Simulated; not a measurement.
# AlSiH5 (singlet): one geometry, many settings at distance Al1–H4 along a hydrogen transfer = 2.276 Å

Aim: run AlSiH5 (singlet) at one geometry under a spread of methods and options, and see what each costs and gives.

The runs use an electronic-structure code, Gaussian basis; the settings change from run to run.

6 further runs of the same task are left out: 5 that didn't finish, 1 set aside as unsound or not needed.

## (1) The geometry

The geometry derives from fragments relaxed apart (PBE0/def2-TZVP) and kept rigid, so it is no stationary point. A hydrogen atom is moved between rigid fragments.

7 atoms, charge 0, spin multiplicity 1.

Atoms are counted from 1 here; the program's logs count them from 0.

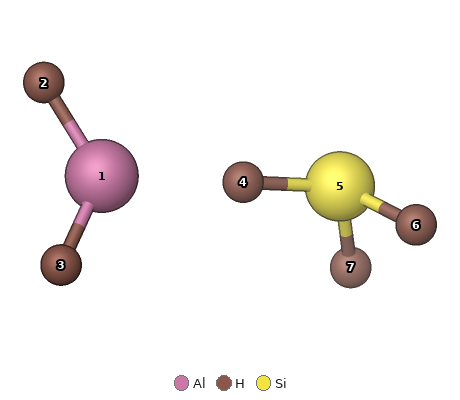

The structure; aluminium pink, hydrogen brown, silicon yellow; atoms are numbered from 1 in the order of the file.

Coordinates:

```xyz
7
charge 0, multiplicity 1
Al   -1.95067    0.02932    0.00000
H    -2.74359    1.40271    0.00000
H    -2.74359   -1.34406    0.00000
H     0.32533    0.02932    0.00000
Si    1.88034    0.02932    0.00000
H     2.49252   -0.84496    1.09001
H     2.49252   -0.84496   -1.09001
```

## (2) BCCD on RHF/cc-pVDZ

File in.yaml:

```yaml
crystal:
  periodic: [false, false, false]
  atoms:
    - {symbol: Al, position_ang: [-1.950665, 0.029322, 0.000000]}
    - {symbol: H, position_ang: [-2.743588, 1.402706, 0.000000]}
    - {symbol: H, position_ang: [-2.743589, -1.344062, 0.000000]}
    - {symbol: H, position_ang: [0.325335, 0.029322, 0.000000]}
    - {symbol: Si, position_ang: [1.880335, 0.029322, 0.000000]}
    - {symbol: H, position_ang: [2.492516, -0.844962, 1.090012]}
    - {symbol: H, position_ang: [2.492515, -0.844962, -1.090012]}
basis:
  gaussian: {orbitals: cc-pVDZ}
magnetization: {spin_polarized: false}
correlation: {method: bccd, electrons: outside_noble_gas}
output: {forces: true}
```

Launch:

```bash
dft run in.yaml --threads 1 --pin off --events-out ev --progress --plain --max-ram 2393MiB
```

The log of the run:

```text
Functional definition: HF
  name "HF"
  cite "Fock, Z. Phys. 61, 126 (1930) doi:10.1007/BF01340294"
  parent pbe
  exchange = exact_x
  correlation = 0
578 factors; integrals over basis functions are off by at most 1.2e-3 eV
mean field evaluation 1: about -14518.2596 eV, gradient 1.4e1 eV
mean field evaluation 2: about -14518.2617 eV, gradient 1.4e1 eV
mean field evaluation 4: about -14519.7611 eV, gradient 1.6e0 eV
mean field evaluation 8: about -14519.7899 eV, gradient 1.2e-3 eV
mean field evaluation 16: about -14519.7883 eV, gradient 1.7e-1 eV
mean field evaluation 32: about -14515.3417 eV, gradient 2.0e1 eV
mean field -14519.78987625 eV, -533.5924360850 hartree, gradient 1.4e-6 eV, S^2 0.000000; 1 other end points of the search recorded, 0 dependent functions left out; unrestricted orbitals would lower it
10 core orbitals not correlated: weight in the atoms' cores, before any rotation towards them, 1.000 or more for the frozen orbitals, at most 0.000 for the correlated occupied ones
reference -14519.78987625 eV, -533.5924360850 hartree; 6, 6 occupied and 45, 45 virtual orbitals, 578 factors
second order -5.09478443 eV of doubles, -0.00000000 eV of singles
cycle   1  -6.04274066 eV  change   -9.5e-1 eV  update   1.1e-1
cycle   2  -6.38967227 eV  change   -3.5e-1 eV  update   4.9e-2
cycle   3  -6.51786183 eV  change   -1.3e-1 eV  update   3.8e-2
cycle   4  -6.50532520 eV  change    1.3e-2 eV  update   1.8e-2
cycle   5  -6.50754763 eV  change   -2.2e-3 eV  update   9.5e-3
cycle   6  -6.50571607 eV  change    1.8e-3 eV  update   4.2e-3
cycle   7  -6.50587236 eV  change   -1.6e-4 eV  update   1.4e-3
cycle   8  -6.50628746 eV  change   -4.2e-4 eV  update   5.5e-4
cycle   9  -6.50621527 eV  change    7.2e-5 eV  update   2.1e-4
cycle  10  -6.50607284 eV  change    1.4e-4 eV  update   7.2e-5
cycle  11  -6.50607670 eV  change   -3.9e-6 eV  update   3.2e-5
cycle  12  -6.50609585 eV  change   -1.9e-5 eV  update   1.2e-5
cycle  13  -6.50610823 eV  change   -1.2e-5 eV  update   5.2e-6
cycle  14  -6.50611253 eV  change   -4.3e-6 eV  update   2.1e-6
the calculation of the forces begins
Total energy: -14526.29598878 eV, -533.8315313104 hartree
Atom 0 at    -1.950665     0.029322     0.000000 Å, force     0.653976    -0.492667     0.000000 eV/Å
Atom 1 at    -2.743588     1.402706     0.000000 Å, force     0.162462     0.146313     0.000000 eV/Å
Atom 2 at    -2.743589    -1.344062     0.000000 Å, force    -0.040977    -0.063243    -0.000000 eV/Å
Atom 3 at     0.325335     0.029322     0.000000 Å, force    -1.466891     0.286269    -0.000000 eV/Å
Atom 4 at     1.880335     0.029322     0.000000 Å, force     1.714002    -0.064969     0.000000 eV/Å
Atom 5 at     2.492516    -0.844962     1.090012 Å, force    -0.511286     0.094148     0.250423 eV/Å
Atom 6 at     2.492515    -0.844962    -1.090012 Å, force    -0.511286     0.094148    -0.250423 eV/Å
Dipole moment:    -0.464404     0.107914     0.000000 e Å
```

Wall time 1.4 s (1 thread of AMD EPYC 9R45, shared host).

From the report: correlation -6.5061 eV; largest double amplitude 0.26.

## (3) CCSD on RHF/cc-pVDZ

Changes to in.yaml since step 2:

```diff
@@ -11,5 +11,4 @@
 basis:
-  gaussian: {orbitals: cc-pVDZ}
+  gaussian: {orbitals: cc-pVDZ, fitting: {mean_field: def2-universal-jkfit}}
 magnetization: {spin_polarized: false}
-correlation: {method: bccd, electrons: outside_noble_gas}
-output: {forces: true}
+correlation: {method: ccsd, electrons: valence}
```

Launched as before.

The log of the run:

```text
Functional definition: HF
  name "HF"
  cite "Fock, Z. Phys. 61, 126 (1930) doi:10.1007/BF01340294"
  parent pbe
  exchange = exact_x
  correlation = 0
346 factors; integrals over basis functions are off by at most 4.1e-1 eV
mean field evaluation 1: about -14518.2638 eV, gradient 1.4e1 eV
mean field evaluation 2: about -14519.5954 eV, gradient 5.8e0 eV
mean field evaluation 4: about -14519.7882 eV, gradient 3.8e-1 eV
mean field evaluation 8: about -14518.2640 eV, gradient 1.4e1 eV
mean field evaluation 16: about -14517.0628 eV, gradient 2.0e1 eV
mean field evaluation 32: about -14512.1781 eV, gradient 2.4e1 eV
mean field -14519.79108661 eV, -533.5924805650 hartree, gradient 1.0e-6 eV, S^2 0.000000; 1 other end points of the search recorded, 0 dependent functions left out; unrestricted orbitals would lower it
10 core orbitals not correlated: weight in the atoms' cores, before any rotation towards them, 1.000 or more for the frozen orbitals, at most 0.000 for the correlated occupied ones
reference -14519.79108661 eV, -533.5924805650 hartree; 6, 6 occupied and 45, 45 virtual orbitals, 346 factors
second order -5.07707537 eV of doubles, -0.00000000 eV of singles
cycle   1  -6.00823490 eV  change   -9.3e-1 eV  update   1.1e-1
cycle   2  -6.39815409 eV  change   -3.9e-1 eV  update   5.1e-2
cycle   3  -6.50716968 eV  change   -1.1e-1 eV  update   3.6e-2
cycle   4  -6.50621547 eV  change    9.5e-4 eV  update   2.0e-2
cycle   5  -6.50992104 eV  change   -3.7e-3 eV  update   9.4e-3
cycle   6  -6.51141735 eV  change   -1.5e-3 eV  update   4.2e-3
cycle   7  -6.51116456 eV  change    2.5e-4 eV  update   1.5e-3
cycle   8  -6.51192777 eV  change   -7.6e-4 eV  update   7.1e-4
cycle   9  -6.51206303 eV  change   -1.4e-4 eV  update   2.2e-4
cycle  10  -6.51187148 eV  change    1.9e-4 eV  update   8.4e-5
cycle  11  -6.51188976 eV  change   -1.8e-5 eV  update   3.6e-5
cycle  12  -6.51190478 eV  change   -1.5e-5 eV  update   1.1e-5
cycle  13  -6.51191557 eV  change   -1.1e-5 eV  update   4.2e-6
Total energy: -14526.30300218 eV, -533.8317890484 hartree
```

It took 0.42 s on 1 thread of AMD EPYC 9R45, shared host.

From the report: correlation -6.5119 eV; T1 0.041; largest double amplitude 0.26.

## (4) CASSCF(4,5)/6-31G*

Changes to in.yaml since step 3:

```diff
@@ -11,4 +11,3 @@
 basis:
-  gaussian: {orbitals: cc-pVDZ, fitting: {mean_field: def2-universal-jkfit}}
-magnetization: {spin_polarized: false}
-correlation: {method: ccsd, electrons: valence}
+  gaussian: {orbitals: "6-31G*"}
+correlation: {active_space: {window: {electrons: 4, orbitals: 5}}}
```

Launched as before.

The log of the run:

```text
Functional definition: HF
  name "HF"
  cite "Fock, Z. Phys. 61, 126 (1930) doi:10.1007/BF01340294"
  parent pbe
  exchange = exact_x
  correlation = 0
490 factors; integrals over basis functions are off by at most 9.1e-4 eV
mean field evaluation 1: about -14517.3561 eV, gradient 1.4e1 eV
mean field evaluation 2: about -14517.3626 eV, gradient 1.4e1 eV
mean field evaluation 4: about -14518.8208 eV, gradient 1.5e0 eV
mean field evaluation 8: about -14518.8477 eV, gradient 8.1e-4 eV
mean field evaluation 16: about -14518.5035 eV, gradient 4.2e0 eV
mean field -14518.84768252 eV, -533.5578111042 hartree, gradient 2.7e-6 eV, S^2 0.000000; 1 other end points of the search recorded, 0 dependent functions left out
reference -14518.84768252 eV, -533.5578111042 hartree; 16, 16 occupied and 32, 32 virtual orbitals, 490 factors
state -14520.39042939 eV, -533.6145060058 hartree
1 active orbitals were swapped for others, from the solution at -14520.37355639 eV, -533.6138859346 hartree to that at -14520.39042939 eV, -533.6145060058 hartree; typed "places" are swapped only where nearly empty or full, and so, without "given_window_search", are "orbital_numbers", "shells" and a window whose orbitals a file names under [Active]
Total energy: -14520.39042939 eV, -533.6145060058 hartree
```

Wall time 1.1 s (1 thread of AMD EPYC 9R45, shared host).

From the report: 100 determinants; active occupations 1.98, 1.66, 0.34, 0.02, 0.00.

## (5) BCCD on UHF/cc-pVDZ

Changes to in.yaml since step 4:

```diff
@@ -11,3 +11,5 @@
 basis:
-  gaussian: {orbitals: "6-31G*"}
-correlation: {active_space: {window: {electrons: 4, orbitals: 5}}}
+  gaussian: {orbitals: cc-pVDZ}
+magnetization: {spin_polarized: true, initial_magnetization: 0}
+correlation: {method: bccd, electrons: outside_noble_gas}
+accuracy: high
```

Launched as before.

The log of the run:

```text
Functional definition: HF
  name "HF"
  cite "Fock, Z. Phys. 61, 126 (1930) doi:10.1007/BF01340294"
  parent pbe
  exchange = exact_x
  correlation = 0
1344 factors; integrals over basis functions are off by at most 3.9e-9 eV
mean field evaluation 1: about -14518.2538 eV, gradient 1.0e1 eV
mean field evaluation 2: about -14518.2611 eV, gradient 1.0e1 eV
mean field evaluation 4: about -14519.7614 eV, gradient 1.1e0 eV
mean field evaluation 8: about -14519.7899 eV, gradient 4.8e-3 eV
mean field evaluation 16: about -14519.7899 eV, gradient 8.1e-4 eV
mean field evaluation 32: about -14520.6630 eV, gradient 3.1e-2 eV
mean field evaluation 64: about -14519.7899 eV, gradient 8.5e-4 eV
mean field evaluation 96: about -14520.6631 eV, gradient 4.8e-8 eV
mean field evaluation 128: about -14519.5234 eV, gradient 7.6e-1 eV
mean field evaluation 160: about -14520.6629 eV, gradient 5.0e-2 eV
mean field evaluation 192: about -14519.3861 eV, gradient 8.6e-1 eV
mean field evaluation 224: about -14514.7270 eV, gradient 3.3e-1 eV
mean field evaluation 256: about -14519.4194 eV, gradient 1.3e-1 eV
mean field evaluation 288: about -14517.4573 eV, gradient 8.7e0 eV
mean field evaluation 320: about -14519.8043 eV, gradient 5.6e-1 eV
mean field evaluation 352: about -14519.4201 eV, gradient 1.2e-2 eV
mean field evaluation 384: about -14520.6279 eV, gradient 1.0e0 eV
mean field -14520.66305422 eV, -533.6245247837 hartree, gradient 5.6e-8 eV, S^2 0.904459; 11 other end points of the search recorded, 0 dependent functions left out
determinant -14520.66305422 eV, -533.6245247837 hartree, with singles and doubles -14526.32686283 eV, -533.8326659110 hartree
determinant -14519.42013251 eV, -533.5788482534 hartree, with singles and doubles -14525.07349997 eV, -533.7866056756 hartree
10 core orbitals not correlated: weight in the atoms' cores, before any rotation towards them, 1.000 or more for the frozen orbitals, at most 0.000 for the correlated occupied ones
reference -14520.66305422 eV, -533.6245247837 hartree; 6, 6 occupied and 45, 45 virtual orbitals, 1344 factors
second order -4.32874925 eV of doubles, -0.00000000 eV of singles
cycle   1  -5.67105114 eV  change   -7.2e-3 eV  update   1.7e-2
cycle   2  -5.66790881 eV  change    3.1e-3 eV  update   9.0e-3
cycle   3  -5.66859879 eV  change   -6.9e-4 eV  update   8.0e-3
cycle   4  -5.67817893 eV  change   -9.6e-3 eV  update   6.8e-3
cycle   5  -5.68740058 eV  change   -9.2e-3 eV  update   4.7e-3
cycle   6  -5.68646620 eV  change    9.3e-4 eV  update   3.4e-3
cycle   7  -5.68306259 eV  change    3.4e-3 eV  update   2.4e-3
cycle   8  -5.68214682 eV  change    9.2e-4 eV  update   1.0e-3
cycle   9  -5.68129920 eV  change    8.5e-4 eV  update   4.7e-4
cycle  10  -5.68101379 eV  change    2.9e-4 eV  update   1.7e-4
cycle  11  -5.68108217 eV  change   -6.8e-5 eV  update   9.4e-5
cycle  12  -5.68104355 eV  change    3.9e-5 eV  update   5.9e-5
cycle  13  -5.68095691 eV  change    8.7e-5 eV  update   3.6e-5
cycle  14  -5.68097598 eV  change   -1.9e-5 eV  update   2.2e-5
cycle  15  -5.68098501 eV  change   -9.0e-6 eV  update   9.6e-6
cycle  16  -5.68097773 eV  change    7.3e-6 eV  update   4.2e-6
cycle  17  -5.68097848 eV  change   -7.5e-7 eV  update   1.7e-6
cycle  18  -5.68097756 eV  change    9.2e-7 eV  update   8.6e-7
cycle  19  -5.68097720 eV  change    3.6e-7 eV  update   3.4e-7
cycle  20  -5.68097703 eV  change    1.7e-7 eV  update   2.1e-7
cycle  21  -5.68097701 eV  change    2.1e-8 eV  update   1.3e-7
cycle  22  -5.68097709 eV  change   -7.9e-8 eV  update   9.1e-8
cycle  23  -5.68097708 eV  change    2.3e-9 eV  update   5.2e-8
cycle  24  -5.68097713 eV  change   -4.8e-8 eV  update   3.2e-8
cycle  25  -5.68097712 eV  change    1.5e-8 eV  update   1.6e-7
cycle  26  -5.68097714 eV  change   -2.1e-8 eV  update   1.0e-7
cycle  27  -5.68097715 eV  change   -7.3e-9 eV  update   6.5e-8
cycle  28  -5.68097714 eV  change    9.7e-9 eV  update   3.9e-8
cycle  29  -5.68097712 eV  change    1.3e-8 eV  update   1.8e-8
cycle  30  -5.68097712 eV  change   9.5e-10 eV  update   1.0e-8
cycle  31  -5.68097713 eV  change   -4.7e-9 eV  update   5.0e-9
cycle  32  -5.68097713 eV  change  -4.0e-10 eV  update   3.0e-9
cycle  33  -5.68097713 eV  change   5.7e-10 eV  update   1.1e-9
Total energy: -14526.34403135 eV, -533.8332968424 hartree
```

Wall time 7.5 s (1 thread of AMD EPYC 9R45, shared host); peak memory 0.38 GiB.

From the report: ⟨S²⟩ of the determinant 0.904 (pure singlet: 0.00); correlation -5.6810 eV; largest double amplitude 0.14. The determinant is far from a pure spin state, so its energy mixes those of several spin states (harmless only where they are near-degenerate, as at dissociation).

## (6) All runs side by side

```
              level         correlated  functions  energy (eV)    time
BCCD on RHF/cc-pVDZ  outside noble gas         61  -14526.2960   1.4 s
CCSD on RHF/cc-pVDZ            valence         61  -14526.3030  0.42 s
 CASSCF(4,5)/6-31G*                            48  -14520.3904   1.1 s
BCCD on UHF/cc-pVDZ  outside noble gas         61  -14526.3440   7.5 s
```

## (7) What came out

| quantity | value |
| --- | --- |
| runs | 4 |
| quickest | CCSD on RHF/cc-pVDZ, 0.42 s |
| slowest | BCCD on UHF/cc-pVDZ, 7.5 s |

**Reading.** Total energies in different bases, with other cores or another treatment of relativity can't be set against each other. BCCD on UHF/cc-pVDZ took 18 times as long as CCSD on RHF/cc-pVDZ; the jobs differ in more than the method.
